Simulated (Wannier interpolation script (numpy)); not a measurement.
# How Pt turns charge current into spin current

Pt (space group P6₃/mmc, No. 194), with a = 2.761 Å and c = 4.792 Å. The sum runs over 78 × 78 × 39 k-points of a Wannier model, built from a PBE run with spin–orbit coupling in Quantum ESPRESSO on 6 × 6 × 3 points, with Fermi occupations at 300 K. σ^z_xy is the flow along x of spin along z, driven by a field along y. Values are in (ħ/e) S/cm and double in the other common unit, ħ/2e. Here x lies along a and z along c.

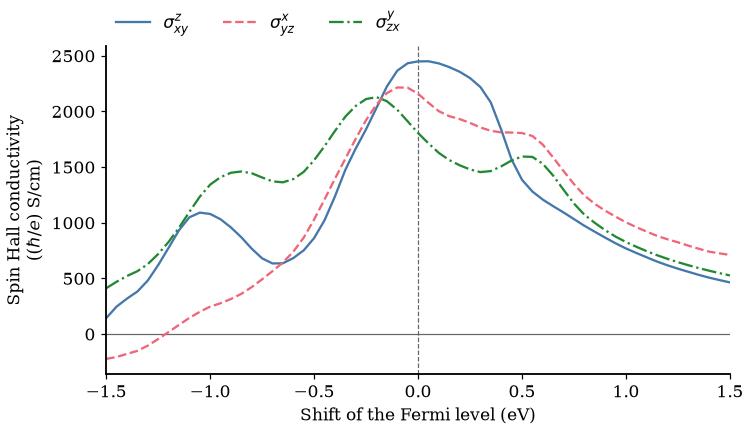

At the Fermi level the component σ^z_xy is 2450 (ħ/e) S/cm. Moving the Fermi level by 0.1 eV either way leaves it at 2370 to 2450 (ħ/e) S/cm. σ^z_xy keeps its sign over the range shown. The unnamed code, with its own potentials, gives 2460 (ħ/e) S/cm for the same cell (σ^z_xy). The other components shown are σ^x_yz = 2160 and σ^y_zx = 1810 (ħ/e) S/cm at the Fermi level, so the response depends on how spin and current lie to the crystal axes. Across the transition series the intrinsic value tends to be negative up to about half filling of the d shell and positive beyond. Pt, with 10 valence electrons, follows that rule. Shifting the Fermi level leaves the bands as they are, which real doping does only roughly. Only the intrinsic part is computed, which comes from the bands of the perfect crystal; scattering at impurities adds to it in experiment. Pt normally takes another structure (Fm3̄m).

The underlying crystal structure is not the ambient form of Pt, or its cell was measured under non-ambient conditions.

Wall times in the study that this comes from, which may hold more runs than are used here (PBE, spin-orbit, Pt, 2 atoms, cutoff 775.5 eV), on shared hosts:

| program | run | k-mesh | hardware | wall time |
| --- | --- | --- | --- | --- |
| Quantum ESPRESSO's pw.x | SCF | 9×9×5 | 2 MPI ranks of Arm Neoverse V2 | 50 s |
| Quantum ESPRESSO's pw.x | states at fixed density | 6×6×3 | 2 MPI ranks of Arm Neoverse V2 | 3.8 min |
| Wannier interpolation script | sums over meshes up to 78×78×39 | 6×6×3 | 2 threads of Arm Neoverse V2 | 46 s |

Each time is that of one step. Some steps read the files of earlier runs, which need not all be listed here.
